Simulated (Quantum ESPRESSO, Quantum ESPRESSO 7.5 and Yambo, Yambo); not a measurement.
## Mg2Ge (Fm-3m): bands and cutoff in G0W0 with Yambo

Aim: raise bands and screening cutoff together for Mg2Ge (Fm-3m) and follow gap.

Main program and level: Quantum ESPRESSO 7.5 and Yambo 5.3.0; PBE and many-body steps on it, plane waves.

The database entry behind the starting cell differs from later determinations by our own check (0.1 to 0.3 % short, probably kX units), so it need not match the best structure at ambient conditions.

## 1. The starting structure

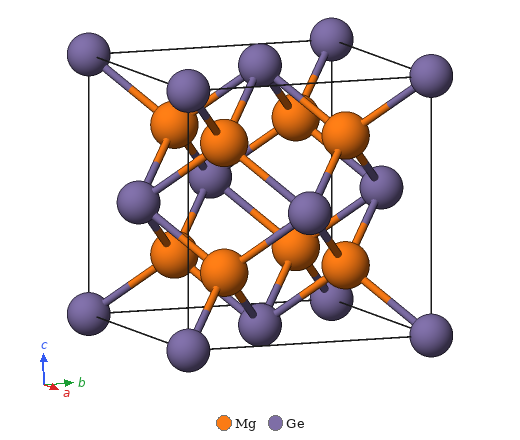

The cell as given, slightly off an axis (magnesium orange, germanium purple). This picture shows the conventional cell, with its axes. Some periodic images of atoms are drawn too.

As a file:

```cif
data_structure
_symmetry_space_group_name_H-M 'Fm-3m'
_symmetry_Int_Tables_number 225
_cell_length_a 6.3780
_cell_length_b 6.3780
_cell_length_c 6.3780
_cell_angle_alpha 90.000
_cell_angle_beta 90.000
_cell_angle_gamma 90.000
_cell_volume 259.45
loop_
_atom_site_label
_atom_site_type_symbol
_atom_site_symmetry_multiplicity
_atom_site_Wyckoff_symbol
_atom_site_fract_x
_atom_site_fract_y
_atom_site_fract_z
_atom_site_occupancy
Mg1 Mg 8 c 0.25000 0.75000 0.75000 1
Ge1 Ge 4 a 0.00000 0.00000 0.00000 1
```

The cell and positions come from the Crystallography Open Database and are kept as given unless a step says otherwise.

## 2. Empty states on the mesh, 4×4×4 mesh, 291 bands

This step: Quantum ESPRESSO 7.5; DFT, PBE, plane waves, norm-conserving pseudopotentials.

The sums over transitions need many empty states on a uniform mesh; this step solves for them.

File pw.in:

```
&control
  calculation = 'nscf'
  prefix = 'x'
  outdir = 'o'
  pseudo_dir = 'pseudo'
/
&system
  ibrav = 0
  nat = 3
  ntyp = 2
  ecutwfc = 116.0
  nbnd = 291
  force_symmorphic = .true.
/
&electrons
  conv_thr = 1e-9
  electron_maxstep = 80
  diago_full_acc = .true.
  diago_thr_init = 5e-6
/
ATOMIC_SPECIES
  Mg 24.305 Mg.upf
  Ge 72.63 Ge.upf
CELL_PARAMETERS angstrom
  0.0000000000 3.1890000000 3.1890000000
  3.1890000000 0.0000000000 3.1890000000
  3.1890000000 3.1890000000 -0.0000000000
ATOMIC_POSITIONS crystal
  Mg 0.2500000000 0.2500000000 0.2500000000
  Mg 0.7500000000 0.7500000000 0.7500000000
  Ge 0.0000000000 0.0000000000 0.0000000000
K_POINTS automatic
  4 4 4 0 0 0
```

Launch:

```sh
> OMP_NUM_THREADS=1 mpirun -n 4 pw.x -nk 4 -in pw.in > pw.out
```

What it wrote:

```text
Program PWSCF v.7.5 starts

     This program is part of the open-source Quantum ESPRESSO suite
     for quantum simulation of materials; please cite
         "P. Giannozzi et al., J. Phys.:Condens. Matter 21 395502 (2009);
         "P. Giannozzi et al., J. Phys.:Condens. Matter 29 465901 (2017);
         "P. Giannozzi et al., J. Chem. Phys. 152 154105 (2020);
     in publications or presentations arising from this work. More details at

     Atomic positions and unit cell read from directory:
     o/x.save/

     Message from routine setup:
[...]
51.2502  51.5717  51.5717  51.8001  51.9257  51.9257  52.5018  52.5018
     [... 25 further rows ...]
   143.8331 144.2251 144.2251 145.1304 145.7524 145.7524 146.8001 148.0562
   148.0562 148.8229 148.8229

          k = 0.3536 0.0000 0.0000 (  9229 PWs)   bands (ev):

     [... further k-points ...]

     highest occupied, lowest unoccupied level (ev):     7.5212    7.6559

     XML data file, pseudopotentials, collected wavefunctions

=------------------------------------------------------------------------------=
   JOB DONE.
=------------------------------------------------------------------------------=
```

Run time: 49 s. Hardware: 4 MPI ranks of Arm Neoverse V2, shared host; peak memory 1.1 GiB; 3.3 min of CPU time.

This step gave:

```yaml
gap: 0.1347 eV
k_of_the_valence_top: 0, 0, 0
k_of_the_conduction_bottom: 0, -0.5, -0.5
least_direct_gap: 1.045 eV
k_points_computed: 8
lowest_point_of_the_top_converged_band_above_the_valence_top: 137.0918 eV
```

On this mesh the gap is 0.135 eV.

The density comes from a self-consistent run that is not shown.

## 3. Conversion and set-up

This step: Yambo 5.3.0; conversion and set-up on PBE, plane waves, norm-conserving pseudopotentials.

The states are converted to the many-body program's format and the q mesh is built.

Launch:

```sh
> (cd o/x.save; p2y > p2y.log; mv SAVE ../..); yambo > setup.log
```

What it wrote:

```text
 Yambo, version 5.3.0

 [02] CORE Variables Setup
 =========================

  [02.01] Unit cells
  ==================

  Cell kind             :  FCC
  Atoms in the cell     :  Mg  Ge
  number of Mg atoms    :  2
  number of Ge atoms    :  1

  List of atomic masses
  Mass of Mg    :  24.30500
  Mass of Ge    :  72.63000

  List of atomic coordinates    : [cc]
  Mg1       :  3.013168  3.013168  3.013168  order 1
  Mg2       :  9.039505  9.039505  9.039505  order 2
  Ge1       :  0.000000  0.000000  0.000000  order 3

[...]
==========================================

 IBZ Q-points                                      :   8
 BZ  Q-points                                      :   64

 K/Q-points units:
 rlu = crystal or reduced units; cc = cartesian coordinates; iku = interal k-units

 Q [1]          [rlu]:  0.000000  0.000000  0.000000
 Q [2]          [rlu]: -0.35706E-16 -0.79505E-17  0.25000
 Q [3]          [rlu]:  0.15901E-16  0.15901E-16 -0.50000
[...]
Q [7]          [rlu]:  0.20865E-16 -0.50000     -0.50000
 Q [8]          [rlu]:  0.250000 -0.500000 -0.250000

  [03.01] X indexes
  =================

   [03.01.01] Sigma indexes
   ========================

 [06] Game Over & Game summary
```

## 4. 54 bands, 88.4 eV

G0W0 replaces the xc potential by the self-energy, built once from these orbitals. Only a window of levels is corrected, while the sums run over the empty bands that the input names.

This step: G0W0 on PBE, plane waves, norm-conserving pseudopotentials.

File gw1.in:

```
HF_and_locXC
gw0
dyson
ppa
em1d
rim_cut
RandQpts= 1000000
RandGvec= 1 RL
EXXRLvcs= 116 Ry
VXCRLvcs= 464 Ry
Chimod= "HARTREE"
% BndsRnXp
 1 | 54 |
%
NGsBlkXp= 6.5 Ry
% LongDrXp
 1 | 1 | 1 |
%
% GbndRnge
 1 | 54 |
%
DysSolver= "n"
ExtendOut
PPAPntXp= 27.21138 eV
% QPkrange
 1 | 1 | 20 | 23 |
 7 | 7 | 20 | 23 |
%
```

Launch:

```sh
> OMP_NUM_THREADS=1 mpirun -n 4 yambo -F gw1.in -J gw1 -C gw1 > gw1.log
```

What it wrote:

```text
 Yambo, version 5.3.0

 [02] CORE Variables Setup
 =========================

  [... cell, symmetries and grids as in the set-up ...]

  [02.05] Energies & Occupations
  ==============================

  [X] === General ===
  [X] Electronic Temperature                        :  0.000000  0.000000 [eV K]
  [X] Bosonic    Temperature                        :  0.000000  0.000000 [eV K]
  [X] Finite Temperature mode                       : no
  [X] El. density                                   :  0.64752E+24 [cm-3]
  [X] Fermi Level                                   :  7.521219 [eV]

  [X] === Gaps and Widths ===
  [X] Conduction Band Min                           :  0.134711 [eV]
  [X] Valence Band Max                              :  0.000000 [eV]
  [X] Filled Bands                                  :  21
  [X] Empty Bands                                   :   22  291
  [X] Direct Gap                                    :  1.045468 [eV]
  [X] Direct Gap localized at k                     :  1
  [X] Indirect Gap                                  :  0.134711 [eV]
  [X] Indirect Gap between kpts                     :   1   7
  [X] Last valence band width                       :  2.717375 [eV]
  [X] 1st conduction band width                     :  2.645847 [eV]

 [03] Transferred momenta grid and indexing
 ==========================================

 IBZ Q-points                                      :   8
 BZ  Q-points                                      :   64

 K/Q-points units:
 rlu = crystal or reduced units; cc = cartesian coordinates; iku = interal k-units

 Q [1]          [rlu]:  0.000000  0.000000  0.000000
 Q [2]          [rlu]: -0.35706E-16 -0.79505E-17  0.25000
 Q [3]          [rlu]:  0.15901E-16  0.15901E-16 -0.50000
 Q [4]          [rlu]: -0.10433E-16  0.25000      0.25000
 Q [5]          [rlu]: -0.12489E-16  0.25000      0.50000
 Q [6]          [rlu]:  0.13632E-16  0.25000     -0.25000
 Q [7]          [rlu]:  0.20865E-16 -0.50000     -0.50000
 Q [8]          [rlu]:  0.250000 -0.500000 -0.250000

 [04] Coloumb potential Random Integration (RIM)
 ===============================================

  [04.01] RIM initialization
  ==========================

  * Diagonal components only detected *

  8 x (sBL volume)        :  0.070837 [a.u.]
  sBZ random points       :  1000000
  Points outside the sBZ  :   7968281
  RL volume               :  0.566695 [a.u.]
  Integrated volume       :  0.568951 [a.u.]

  [04.02] RIM integrals
  =====================

  Gamma point sphere radius             :  0.075053 [a.u.]
  Points outside the sphere             :   800476
  [Int_sBZ(q=0) 1/q^2]*(Vol_sBZ)^(-1/3) =:  7.776341
                                 should be <:  7.795600

  Summary of Coulomb integrals for non-metallic bands |Q|[au] RIM/Bare

  Q [1] 0.100000E-4 0.997530 * Q [2] 0.225734 1.069186
  Q [4] 0.260655 1.068537 * Q [6] 0.368622 1.029949
  Q [5] 0.432248 1.023412 * Q [3] 0.451468 1.020404
  Q [7] 0.521311 1.016961 * Q [8] 0.582843 1.014075

 [WARNING] [Xp] User bands 1-54 break level degeneracy

 [05] Dipoles
 ============

  [05.01] Setup: observables and procedures
  =========================================

 [06] Dynamic Dielectric Matrix (PPA)
 ====================================

 [WR./gw1//ndb.pp]---------------------------------------------------------------
  Brillouin Zone Q/K grids (IBZ/BZ)                :    8   64    8   64
  RL vectors                                       :  10849 [WF]
  Coulomb cutoff potential                         : none
  Electronic Temperature                           :  0.000000 [K]
  Bosonic    Temperature                           :  0.000000 [K]
  PPA    diel. fun.  energies                      : Perdew, Burke & Ernzerhof(X)+Perdew, Burke & Ernzerhof(C)
  wavefunctions                                    : Perdew, Burke & Ernzerhof(X)+Perdew, Burke & Ernzerhof(C)
  Global Gauge                                     : length
  X matrix size                                    :  137
  X band range                                     :    1   54
  X e/h energy range                               : -1.000000 -1.000000 [eV]
  X Time ordering                                  : R
  X Hxc Kernel                                     : HARTREE
  X Drude frequency                                :  0.000000  0.000000
  X poles                                          :  100.0000 [o/o]
  RL vectors in the sum                            :  10849
  [r,Vnl] included                                 : yes
  Field direction                                  :  0.577350E-5  0.577350E-5  0.577350E-5
  BZ energy Double Grid                            : no
  BZ energy DbGd points                            : 0
  BZ Q point size factor                           : -1.000000
  X Optical Averaged directions                    : none

 [07] Local Exchange-Correlation + Non-Local Fock
 ================================================

 [VXC] Plane waves :   74129
 [EXS] Plane waves :   9305

 QP @ state[ 1 ] K range:  1  1
 QP @ state[ 1 ] b range:  20  23
 QP @ state[ 2 ] K range:   7   7
 QP @ state[ 2 ] b range:  20  23

 [xc] Functional : Perdew, Burke & Ernzerhof(X)+Perdew, Burke & Ernzerhof(C)
 [xc] LIBXC used to calculate xc functional
  PP Number of Atomic Species                      :  2
  NLCC RL compoments                               :   74129
  PP Number of Atomic Species                      :  2
  NLCC RL compoments                               :   74129

 [xc] E_xc :  -39.00944 [Ha]
      E_xc :  -78.01889 [Ry]

  Local XC kind (lXC) : Perdew, Burke & Ernzerhof(X)+Perdew, Burke & Ernzerhof(C)
  Non-Local XC kind (nlXC) : Hartree-Fock

  Corrections @ K [1] :  [eV]
 <20|nlXC|20> = -12.52085 -0.42756E-17 <20|lXC|20> = -11.37913  0.23589E-16
 <21|nlXC|21> = -12.52091 -0.25586E-17 <21|lXC|21> = -11.37913 -0.82564E-16
 <22|nlXC|22> = -7.403091  0.70100E-17 <22|lXC|22> = -11.24699 -0.94338E-16
 <23|nlXC|23> = -5.742571  0.18099E-17 <23|lXC|23> = -9.833212  0.37765E-15

  Corrections @ K [7] :  [eV]
 <20|nlXC|20> = -12.55217 -0.37150E-18 <20|lXC|20> = -10.54796  0.41340E-16
 <21|nlXC|21> = -12.55218 -0.11514E-16 <21|lXC|21> = -10.54796  0.71040E-16
 <22|nlXC|22> = -4.872868 -0.59898E-17 <22|lXC|22> = -8.133529  0.70808E-16
 <23|nlXC|23> = -6.268955 -0.14700E-17 <23|lXC|23> = -9.742905  0.41303E-16

 [08] Dyson equation: Newton solver
 ==================================

  [08.01] G0W0 (W PPA)
  ====================

  [  GW  ] Bands range     :    1   54
  [GW/PPA] G damping       :  0.100000 [eV]

  QP @ state[ 1 ] K range:  1  1
  QP @ state[ 1 ] b range:  20  23
  QP @ state[ 2 ] K range:   7   7
  QP @ state[ 2 ] b range:  20  23

   Sc/G bands                                       :    1   54
   Sc/G damping                                     :  0.100000 ev
   Sc bands terminator                              : no
   Sx RL components                                 :   9305

   QP @ state[ 1 ] K range                          :  1  1
   QP @ state[ 1 ] b range                          :  20  23
   QP @ state[ 2 ] K range                          :   7   7
   QP @ state[ 2 ] b range                          :  20  23
   GF energies kind                                 : Perdew, Burke & Ernzerhof(X)+Perdew, Burke & Ernzerhof(C)
   GF WF`s kind                                     : Perdew, Burke & Ernzerhof(X)+Perdew, Burke & Ernzerhof(C)
   Xs energies kind                                 : Perdew, Burke & Ernzerhof(X)+Perdew, Burke & Ernzerhof(C)
   Xs WF`s kind                                     : Perdew, Burke & Ernzerhof(X)+Perdew, Burke & Ernzerhof(C)

 [11] Game Over & Game summary
```

Numbers from this step:

| Property | Result |
| --- | --- |
| G0W0 gap on the points computed | 0.2603 eV |
| starting gap on the mesh | 0.1347 eV |
| k of the valence top | 0, 0, 0 |
| k of the conduction bottom | 0, -0.5, -0.5 |
| least direct G0W0 gap on the computed points | 1.558 eV |
| Z at the valence top | 0.7768 |
| Z at the conduction bottom | 0.7871 |

The gap on the mesh goes from 0.13 eV to 0.26 eV, a correction of +0.13 eV.

[end of part 1 of 2]

[Paths, hosts, dates, memory and timing lines, banners, echoed tables and standing remarks are left out of the program output.]

[Logs are printed without paths, hosts, clocks, repeated set-up lines and the standing remarks that a program may print on its own settings, such as how far it seeks lower states.]

[Runs of the session that timed out or met a known fault of the program may be left out.]

[Hosts, paths, dates, database ids (printed as entryN), source tags and the programs' standing remarks are cut or masked in the printed files.]
